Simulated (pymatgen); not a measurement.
# Ca₂RuO₄: X-ray and neutron lines compared

Ca₂RuO₄, orthorhombic, space group Cmce (No. 64); a = 12.610 Å, b = 5.335 Å and c = 5.338 Å (computed by DFT). Both patterns were computed from this one structure by kinematic theory, for Co Kα radiation (1.7903 Å) and neutrons of 2.41 Å (nuclear scattering alone). The axis Q = 4π sin θ/λ doesn’t depend on the wavelength, so lines of the same planes stand at the same place.

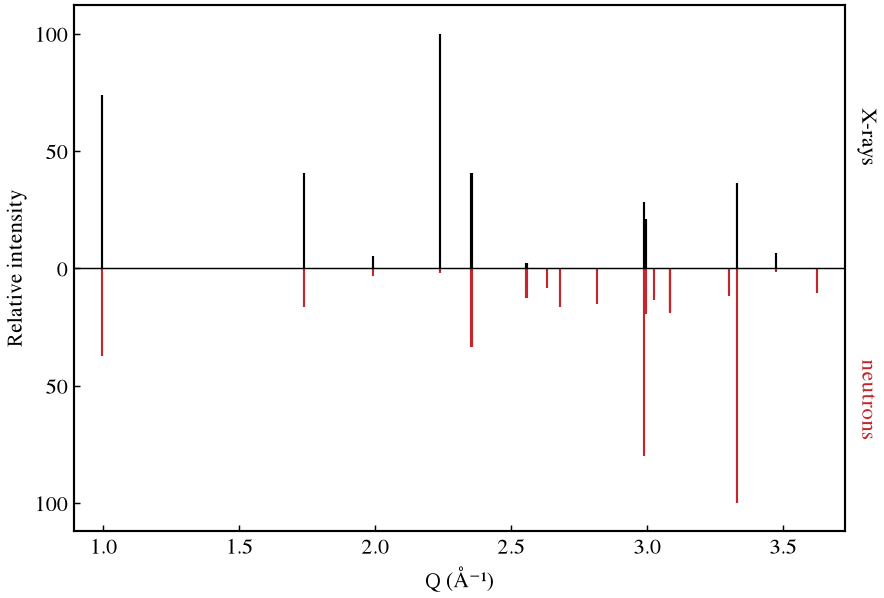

In the range that both cover, (311) (d = 2.808 Å) is the strongest line with X-rays and (022) (d = 1.887 Å) with neutrons. (022) goes from 36 % with X-rays to 100 % with neutrons. (311) goes from 100 % with X-rays to 2 % with neutrons. X-rays scatter from electrons, so Ru with 44 of them outweighs O with 8, and the atoms' scattering falls off towards high Q. Neutrons scatter from nuclei, without such a fall-off, and with scattering lengths that have nothing to do with the number of electrons: 7.0 fm for Ru, 4.7 fm for Ca and 5.8 fm for O. Both patterns are scaled to their strongest line in the range shown; lines under about 2 % are missing. The structure is taken as given: this run doesn't tell whether it is the form that the compound takes at room conditions.

Run times and hardware (pymatgen, Ca2RuO4), all on 1 thread of Arm Neoverse V2, shared host:

| run | wall time |
| --- | --- |
| X-ray powder pattern | 1.3 s |
| neutron powder pattern | 1.2 s |
